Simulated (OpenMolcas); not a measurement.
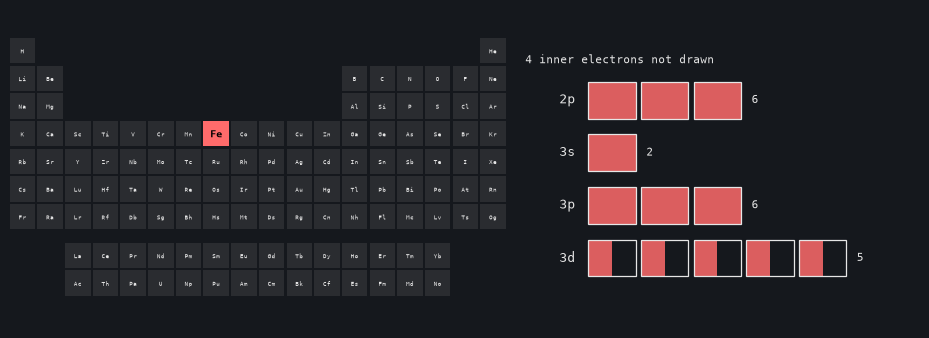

Figure 1. Left, the place of iron in the periodic table; right, the outer shells of the leading configuration of the lowest level: a box for each of the 2l + 1 orbitals, shaded by the share of the shell that is filled, with the electron count at the right.

## Fe³⁺: multiconfigurational calculation (part 1 of 2)

System: Fe³⁺, among 6 point charges of −2.2 e at 1.91 Å, octahedron (Oh), whose field is part of the energies.
Method: state-averaged CASSCF, active space 5 electrons in the shell 3d, basis ANO-RCC-VTZP, DKH2 scalar Hamiltonian, spin-orbit coupling by RASSI with atomic mean-field integrals (OpenMolcas).

## The input
```
&GATEWAY
Coord
1

Fe 0.0 0.0 0.0
Basis=ANO-RCC-VTZP
Group=XYZ
NoMove
AngMom=0.0 0.0 0.0
AMFI
XField
3 Angstrom 0
1.910000 0.000000 0.000000 -2.200000
0.000000 1.910000 0.000000 -2.200000
0.000000 0.000000 1.910000 -2.200000
&SEWARD
&RASSCF
FileOrb=start.orb
Symmetry=1
Spin=6
nActEl=5 0 0
Inactive=3 6
Ras2=5 0
CIRoot=1 1 1
SDav=1
CIMx=300
Iter=120 100
PrWF=0.3
OrbListing=Nothing
MaxOrb=0
SupSym
1
15 4 5 6 7 8 12 13 14 15 16 17 18 19 20 21
0
>>> COPY $Project.JobIph JOB001
&RASSCF
FileOrb=start.orb
Symmetry=1
Spin=4
nActEl=5 0 0
Inactive=3 6
Ras2=5 0
CIRoot=24 24 1
SDav=24
CIMx=300
Iter=120 100
PrWF=0.3
OrbListing=Nothing
MaxOrb=0
SupSym
1
15 4 5 6 7 8 12 13 14 15 16 17 18 19 20 21
0
>>> COPY $Project.JobIph JOB002
&RASSCF
FileOrb=start.orb
Symmetry=1
Spin=2
nActEl=5 0 0
Inactive=3 6
Ras2=5 0
CIRoot=75 75 1
SDav=75
CIMx=300
Iter=120 100
PrWF=0.3
OrbListing=Nothing
MaxOrb=0
SupSym
1
15 4 5 6 7 8 12 13 14 15 16 17 18 19 20 21
0
>>> COPY $Project.JobIph JOB003
&RASSI
NrOfJobIphs=3 1 24 75
1
1 2 3 4 5 6 7 8 9 10 11 12 13 14 15 16 17 18 19 20 21 22 23 24
1 2 3 4 5 6 7 8 9 10 11 12 13 14 15 16 17 18 19 20 21 22 23 24 25 26 27
28 29 30 31 32 33 34 35 36 37 38 39 40 41 42 43 44 45 46 47 48 49 50 51
52 53 54 55 56 57 58 59 60 61 62 63 64 65 66 67 68 69 70 71 72 73 74 75
IphNames
JOB001
JOB002
JOB003
EJob
SpinOrbit
DIPRint=1.0
SOCoupling=1000.0
Subsets=2
Property=9
'ANGMOM' 1 'ANGMOM' 2 'ANGMOM' 3 'MLTPL  1' 1 'MLTPL  1' 2 'MLTPL  1' 3
'AMFI' 1 'AMFI' 2 'AMFI' 3
SOProperty=3
'ANGMOM' 1 'ANGMOM' 2 'ANGMOM' 3
```

The file start.orb holds starting orbitals from an earlier step. A driver script formed the levels outside the program, from RASSI's spin-orbit matrix and the active-space energies, averaged over the components of each term or state.

## Log (extracts)
```
--- SEWARD ---
Basis set label: FE.ANO-RCC...6S5P3D2F1G.

      Electronic valence basis set:
      ------------------
      Associated Effective Charge  26.000000 au
      Associated Actual Charge     26.000000 au
      Nuclear Model: Point charge

      Shell  nPrim  nBasis  Cartesian Spherical Contaminant
         s      21       6        X
         p      15       5        X
         d      10       3                 X
         f       6       2                 X
         g       4       1                 X
                  Relativistic Douglas-Kroll-Hess integrals:
                    - DKH order of Hamiltonian: 2
                    - DKH order of Properties : 0
                  Atomic mean-field integrals
--- RASSCF ---
Wave function specifications:
      -----------------------------

      Number of closed shell electrons          18
      Number of electrons in active shells       5
      Max number of holes in RAS1 space          0
      Max nr of electrons in RAS3 space          0
      Number of inactive orbitals                9
      Number of active orbitals                  5
      Number of secondary orbitals              45
      Spin quantum number                      2.5
      State symmetry                             1
Orbital specifications:
      -----------------------

      Symmetry species                           1   2
                                                ag  au
      Frozen orbitals                            0   0
      Inactive orbitals                          3   6
      Active orbitals                            5   0
      RAS1 orbitals                              0   0
      RAS2 orbitals                              5   0
      RAS3 orbitals                              0   0
      Secondary orbitals                        22  23
      Deleted orbitals                           0   0
      Number of basis functions                 30  29
      Number of CSFs                             1
      Number of root(s) required                 1
      Iter CI   SX   CI       RASSCF       Energy    max ROT     max BLB   max BLB  Level Ln srch  Step   QN
          iter iter root      energy       change     param      element    value   shift minimum  type update
 Nr of preliminary CI iterations:   1
      Total energies have been shifted. Add                -1000.00 au
        1   1   10    1  -280.17823227    0.00E+00  -2.03E-01*   6  14 1  3.87E-01*  0.00   0.00    SX    NO
        2   1   13    1  -280.42055698   -2.42E-01* -4.73E-02    6  12 2  2.76E-01*  0.00   0.00    SX    NO
        3   1   12    1  -280.44854421   -2.80E-02* -4.40E-02    6  12 2 -1.26E-01*  0.00   0.00    SX    NO
        4   1   12    1  -280.45774842   -9.20E-03*  3.80E-02    5  11 2  8.20E-02*  0.00   0.00    SX    NO
        5   1   12    1  -280.46038133   -2.63E-03*  1.47E-02    6  12 2 -5.06E-02*  0.00   0.59    LS   YES
        6   1   10    1  -280.46297686   -2.60E-03*  7.63E-03    7  15 1  2.98E-03*  0.00   1.06    QN   YES
        7   1   10    1  -280.46301296   -3.61E-05*  3.17E-03    7  20 1 -3.18E-03*  0.00   0.58    LS   YES
        8   1    9    1  -280.46305412   -4.12E-05*  2.28E-04    5  18 1 -6.71E-04*  0.00   1.02    QN   YES
        9   1    8    1  -280.46305540   -1.28E-06*  1.32E-05    6  12 2  1.60E-04*  0.00   0.99    QN   YES
       10   1    6    1  -280.46305541   -1.02E-08* -2.60E-06    6  12 2  1.86E-05   0.00   1.14    QN   YES
       11   1    3    1  -280.46305542   -1.74E-10   1.39E-06    8  16 1 -1.08E-06   0.00   0.94    QN   YES
      Convergence after 11 iterations
       12   1    3    1  -280.46305542   -4.32E-12   1.39E-06    4  10 2 -3.87E-07   0.00   0.94    QN   YES
      Natural orbitals and occupation numbers for root  1
      sym 1:   1.000000   1.000000   1.000000   1.000000   1.000000
::    RASSCF root number  1 Total energy:  -1280.46305542
--- RASSCF ---
Wave function specifications:
      -----------------------------

      Number of closed shell electrons          18
      Number of electrons in active shells       5
      Max number of holes in RAS1 space          0
      Max nr of electrons in RAS3 space          0
      Number of inactive orbitals                9
      Number of active orbitals                  5
      Number of secondary orbitals              45
      Spin quantum number                      1.5
      State symmetry                             1
Orbital specifications:
      -----------------------

      Symmetry species                           1   2
                                                ag  au
      Frozen orbitals                            0   0
      Inactive orbitals                          3   6
      Active orbitals                            5   0
      RAS1 orbitals                              0   0
      RAS2 orbitals                              5   0
      RAS3 orbitals                              0   0
      Secondary orbitals                        22  23
      Deleted orbitals                           0   0
      Number of basis functions                 30  29
      Number of CSFs                            24
      Number of root(s) required                24
      Iter CI   SX   CI       RASSCF       Energy    max ROT     max BLB   max BLB  Level Ln srch  Step   QN
          iter iter root      energy       change     param      element    value   shift minimum  type update
 Nr of preliminary CI iterations:   1
      Total energies have been shifted. Add                -1000.00 au
        1   1    6    0  -280.24680617    0.00E+00   2.27E-02    7  15 1 -2.15E-02*  0.00   0.00    SX    NO
        2   1   11    0  -280.24770284   -8.97E-04* -1.55E-02    5  10 2 -2.31E-02*  0.00   0.00    SX    NO
        3   1   11    0  -280.24792920   -2.26E-04* -1.23E-02    5  10 2  1.26E-02*  0.00   0.00    SX    NO
        4   1   10    0  -280.24802806   -9.89E-05*  9.40E-03    5  10 2 -9.42E-03*  0.00   0.00    SX    NO
        5   1   10    0  -280.24808751   -5.95E-05* -3.93E-03    5  10 2  6.69E-03*  0.00   0.58    LS   YES
        6   1    7    0  -280.24815732   -6.98E-05*  1.28E-04    4  17 1 -6.28E-05   0.00   1.02    QN   YES
        7   1    8    0  -280.24815735   -3.20E-08*  3.20E-05    5  10 2  4.89E-05   0.00   0.77    QN   YES
        8   1    6    0  -280.24815735   -4.86E-09   2.49E-06    5  10 2 -8.75E-06   0.00   0.94    QN   YES
      Convergence after  8 iterations
        9   1    6    0  -280.24815735   -5.82E-11   2.49E-06    6  19 1  8.38E-07   0.00   0.94    QN   YES
      Natural orbitals and occupation numbers for root  1
      sym 1:   1.547121   1.005693   0.445745   1.224444   0.776997
      Natural orbitals and occupation numbers for root  2
      sym 1:   1.016674   1.094346   0.327935   1.664432   0.896614
      Natural orbitals and occupation numbers for root  3
      sym 1:   1.634599   0.869838   1.122700   1.018766   0.354097
::    RASSCF root number  1 Total energy:  -1280.30217699
::    RASSCF root number  2 Total energy:  -1280.30217699
::    RASSCF root number  3 Total energy:  -1280.30217699
::    RASSCF root number  4 Total energy:  -1280.29523691
::    RASSCF root number  5 Total energy:  -1280.29523691
::    RASSCF root number  6 Total energy:  -1280.29523691
::    RASSCF root number  7 Total energy:  -1280.29339064
::    RASSCF root number  8 Total energy:  -1280.29339064
::    RASSCF root number  9 Total energy:  -1280.29292467
::    RASSCF root number 10 Total energy:  -1280.25870390
::    RASSCF root number 11 Total energy:  -1280.25870390
::    RASSCF root number 12 Total energy:  -1280.25870390
::    RASSCF root number 13 Total energy:  -1280.25537179
::    RASSCF root number 14 Total energy:  -1280.25537179
::    RASSCF root number 15 Total energy:  -1280.25537179
::    RASSCF root number 16 Total energy:  -1280.25155662
::    RASSCF root number 17 Total energy:  -1280.25155662
::    RASSCF root number 18 Total energy:  -1280.18015121
::    RASSCF root number 19 Total energy:  -1280.18015121
::    RASSCF root number 20 Total energy:  -1280.18015121
::    RASSCF root number 21 Total energy:  -1280.17537896
::    RASSCF root number 22 Total energy:  -1280.17421866
::    RASSCF root number 23 Total energy:  -1280.17421866
::    RASSCF root number 24 Total energy:  -1280.17421866
--- RASSCF ---
Wave function specifications:
      -----------------------------

      Number of closed shell electrons          18
      Number of electrons in active shells       5
      Max number of holes in RAS1 space          0
      Max nr of electrons in RAS3 space          0
      Number of inactive orbitals                9
      Number of active orbitals                  5
      Number of secondary orbitals              45
      Spin quantum number                      0.5
      State symmetry                             1
Orbital specifications:
      -----------------------

      Symmetry species                           1   2
                                                ag  au
      Frozen orbitals                            0   0
      Inactive orbitals                          3   6
      Active orbitals                            5   0
      RAS1 orbitals                              0   0
      RAS2 orbitals                              5   0
      RAS3 orbitals                              0   0
      Secondary orbitals                        22  23
      Deleted orbitals                           0   0
      Number of basis functions                 30  29
      Number of CSFs                            75
      Number of root(s) required                75
      Iter CI   SX   CI       RASSCF       Energy    max ROT     max BLB   max BLB  Level Ln srch  Step   QN
          iter iter root      energy       change     param      element    value   shift minimum  type update
 Nr of preliminary CI iterations:   1
      Total energies have been shifted. Add                -1000.00 au
        1   1    9    0  -280.12003412    0.00E+00  -1.38E-02    4  12 1 -1.28E-02*  0.00   0.00    SX    NO
        2   1   12    0  -280.12037251   -3.38E-04*  8.45E-03    6  10 2 -1.40E-02*  0.00   0.00    SX    NO
        3   1   12    0  -280.12045655   -8.40E-05* -6.07E-03    6  10 2  7.72E-03*  0.00   0.00    SX    NO
        4   1   11    0  -280.12049361   -3.71E-05* -4.23E-03    6  10 2 -5.71E-03*  0.00   0.00    SX    NO
        5   1   11    0  -280.12051234   -1.87E-05* -1.73E-03    6  10 2  3.96E-03*  0.00   0.59    LS   YES
        6   1    7    0  -280.12052998   -1.76E-05*  1.60E-05    8  21 1  3.13E-05   0.00   1.01    QN   YES
        7   1    7    0  -280.12052998   -1.82E-09   5.87E-06    6  10 2 -9.43E-06   0.00   0.88    QN   YES
      Convergence after  7 iterations
        8   1    7    0  -280.12052998   -1.18E-10   5.87E-06    4  12 1  6.76E-07   0.00   0.88    QN   YES
      Natural orbitals and occupation numbers for root  1
      sym 1:   1.584339   0.320005   1.071219   1.590060   0.434377
      Natural orbitals and occupation numbers for root  2
      sym 1:   1.076081   0.318729   1.581710   1.584756   0.438724
      Natural orbitals and occupation numbers for root  3
      sym 1:   1.588759   0.430312   1.593541   1.066311   0.321078
::    RASSCF root number  1 Total energy:  -1280.23336618
::    RASSCF root number  2 Total energy:  -1280.23336618
::    RASSCF root number  3 Total energy:  -1280.23336618
::    RASSCF root number  4 Total energy:  -1280.22861937
::    RASSCF root number  5 Total energy:  -1280.22692143
::    RASSCF root number  6 Total energy:  -1280.22692143
::    RASSCF root number  7 Total energy:  -1280.22692143
::    RASSCF root number  8 Total energy:  -1280.22552392
::    RASSCF root number  9 Total energy:  -1280.22552392
::    RASSCF root number 10 Total energy:  -1280.22552392
::    RASSCF root number 11 Total energy:  -1280.22363349
::    RASSCF root number 12 Total energy:  -1280.22363349
::    RASSCF root number 13 Total energy:  -1280.22104101
::    RASSCF root number 14 Total energy:  -1280.20175717
::    RASSCF root number 15 Total energy:  -1280.20175717
::    RASSCF root number 16 Total energy:  -1280.20175717
::    RASSCF root number 17 Total energy:  -1280.19445675
::    RASSCF root number 18 Total energy:  -1280.19445675
::    RASSCF root number 19 Total energy:  -1280.18584829
::    RASSCF root number 20 Total energy:  -1280.18584829
::    RASSCF root number 21 Total energy:  -1280.18584829
::    RASSCF root number 22 Total energy:  -1280.17907435
::    RASSCF root number 23 Total energy:  -1280.17811186
::    RASSCF root number 24 Total energy:  -1280.17811186
::    RASSCF root number 25 Total energy:  -1280.17811186
::    RASSCF root number 26 Total energy:  -1280.16895752
::    RASSCF root number 27 Total energy:  -1280.16895752
::    RASSCF root number 28 Total energy:  -1280.16895752
::    RASSCF root number 29 Total energy:  -1280.16590492
::    RASSCF root number 30 Total energy:  -1280.16590492
```

(Continued in part 2.) Outcome of the run: converged.

Time and hardware: the OpenMolcas run behind this took 28 s on one thread (processor not recorded).
